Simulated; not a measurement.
## one free-standing CrSe$_{2}$ layer cut from the bulk crystal (space group of the slab cell P-3m1): the states at the Fermi level

Input

```yaml
crystal:
  lattice:
    - [3.5280658, 0.0, 0.0]
    - [-1.7640329, 3.05539461, 0.0]
    - [0.0, 0.0, 15.85359552]
  atoms:
    - { symbol: Cr, position: [0.0, 0.0, 0.5], spin: 3.0 }
    - { symbol: Se, position: [0.66666667, 0.33333333, 0.41000163] }
    - { symbol: Se, position: [0.33333333, 0.66666667, 0.58999837] }
basis:
  ecutwfc: 420
kpoints:
  mp_grid: { grid: [24, 24, 1] }
hamiltonian:
  xc: pbe
scf:
  occupations: { method: gaussian, width: 0.05 }
output:
  forces: true
  eigenvalues: true
  eigenstates:
    nscf_kmesh: { grid: [54, 54, 1] }
    top_band: c6
    de_dk: true
    localisation: true
  populations: true
checkpoint:
  write: ck
  compress: false
  write_wavefunctions: false
  write_every: 100000
magnetization:
  spin_polarized: true
```

Launched as:

```sh
dft run input.yaml --threads 1 --pin off --max-ram 3072MiB --backend cpu --events-out ev --progress --plain --runs-dir out
```

The calculation used DFT PBE, scalar-relativistic, plane waves, PAW; levels and slopes on a dense k mesh at the converged density. Collinear spin polarisation. Mesh 54×54×1, interpolated with the band slopes. Cell and positions as given, without relaxation. The cell comes from a database of computed structures, not from a measurement.

Part 1: The sheets

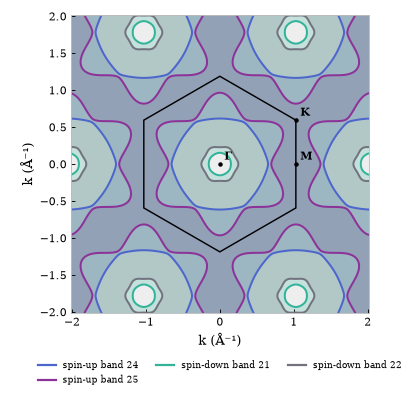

The figure shows the computed Fermi surface of this layer. Contours mark where each band crosses the level; filled states are shaded.

What does each sheet look like, and where are the electron and hole pockets?

Answer. Four bands cross the Fermi level.

Spin-up band 24: one hole closed contour centred at Γ (34 % of the zone).
Spin-up band 25: one hole pocket centred at Γ (59 % of the zone).
Spin-down band 21: one hole closed contour centred at Γ (2.0 % of the zone).
Spin-down band 22: one hole closed contour centred at Γ (4.8 % of the zone).

How large is the density of states at the Fermi level?

Answer. The density of states at the Fermi level is 2.2 states/eV per primitive cell.

Part 2: The two spins

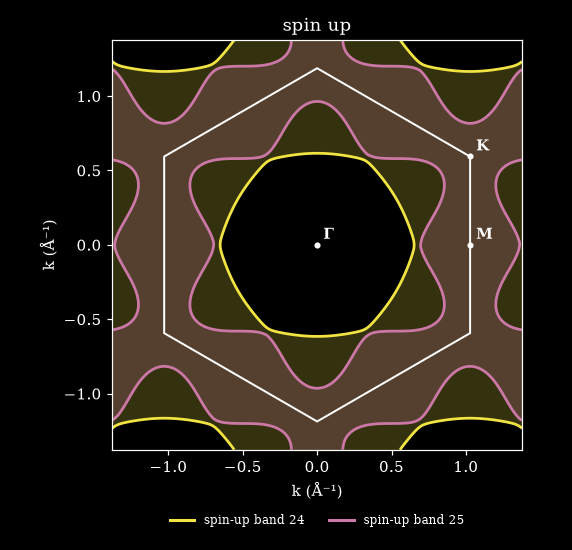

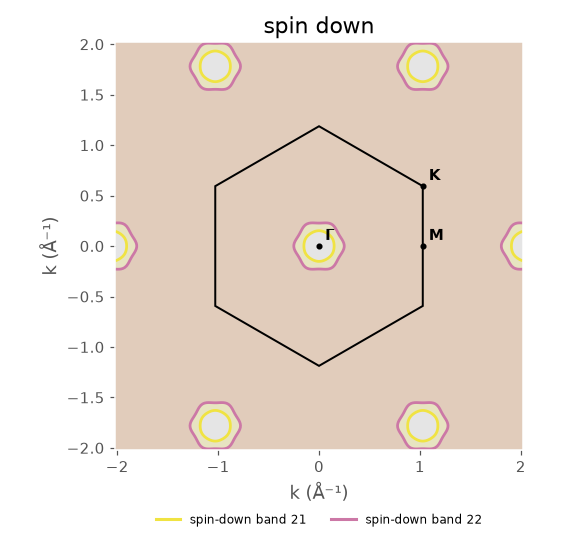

Spin-resolved Fermi surfaces of this layer; the net moment is 2.1 μB per cell, and spin up is the majority channel.

How do the two spin channels differ at the Fermi level?

Answer. Spin up has two and spin down two bands crossing, with 2.1 and 0.17 states/eV per cell, so (N↑ − N↓)/(N↑ + N↓) = 0.85.

Part 3: Shifting the Fermi level

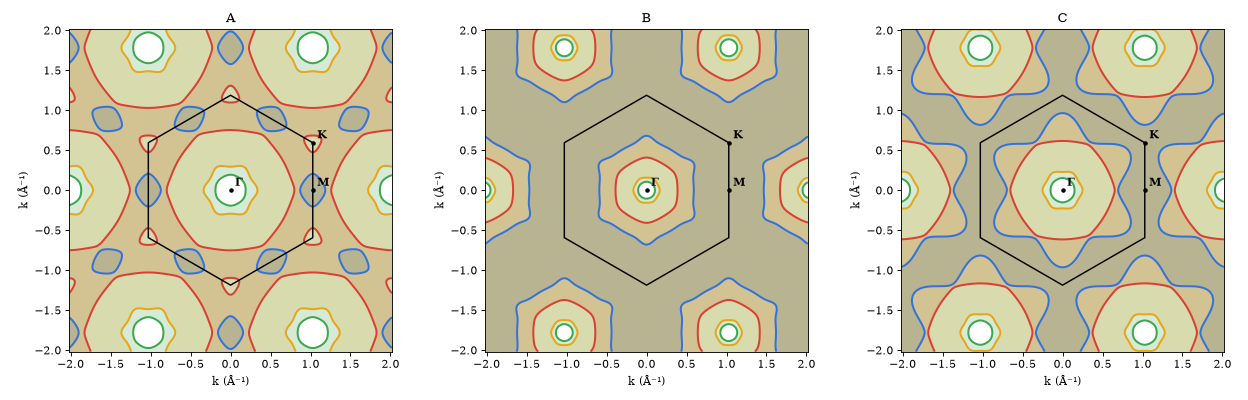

Constant-energy contours of this layer at the Fermi level, 0.25 eV below it and 0.25 eV above it, in shuffled order (rigid bands, one colour a band; states under the level are shaded).

Order the panels by energy.

Answer. A lies 0.25 eV below, C is the Fermi surface and B lies 0.25 eV above: electron regions grow and hole regions shrink with energy.

What does the calculation give for the electrons per cell that each shift takes, and for the density of states?

Answer. Lowering the level removes 0.57 electrons per primitive cell and raising it adds 0.50. The density of states goes from 2.0 through 2.2 to 1.7 states/eV.

Part 4: Cuts and bands

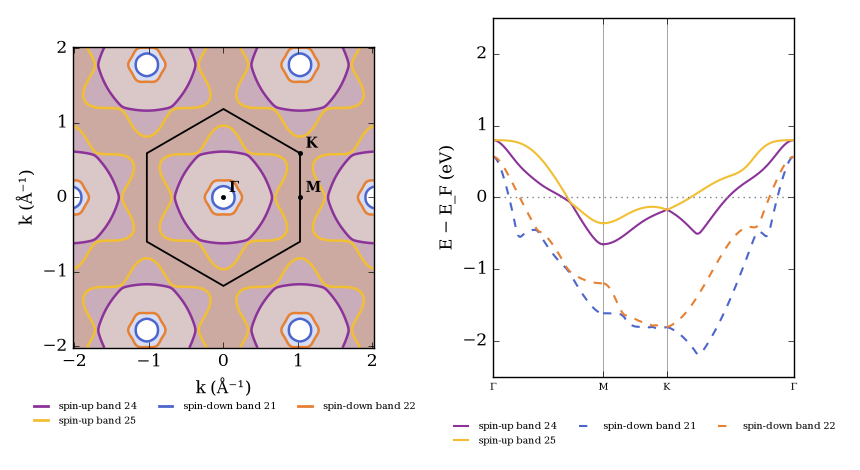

This layer: cut through the Fermi surface in the plane of the sheet, filled states shaded, and the bands that cross the Fermi level.

For each band, read its level at the labelled points (eV from the Fermi level).

Answer.
```csv
band,Γ,K,M
spin-up band 24,+0.80,−0.17,−0.65
spin-up band 25,+0.80,−0.17,−0.36
spin-down band 21,+0.57,−1.81,−1.61
spin-down band 22,+0.57,−1.81,−1.20
```

Negative values are filled states.

Without a Hubbard term a metal in such a compound can be an artefact; the real solid may be a magnetic insulator. The run ends with a net moment of 2.1 μB a cell, the order reached from its starting moments, not necessarily the lowest. Spin-orbit coupling is left out; with Se it can split, shift or remove sheets. Necks and pockets thinner than about two mesh steps aren't resolved, so separate pockets may in truth be joined.

The run (self-consistency and the dense mesh) took 2.9 min on 1 thread of Intel(R) Xeon(R) Platinum 8259CL CPU @ 2.50GHz (Skylake/Cascade Lake), on a shared host, peak memory 1.3 GiB.
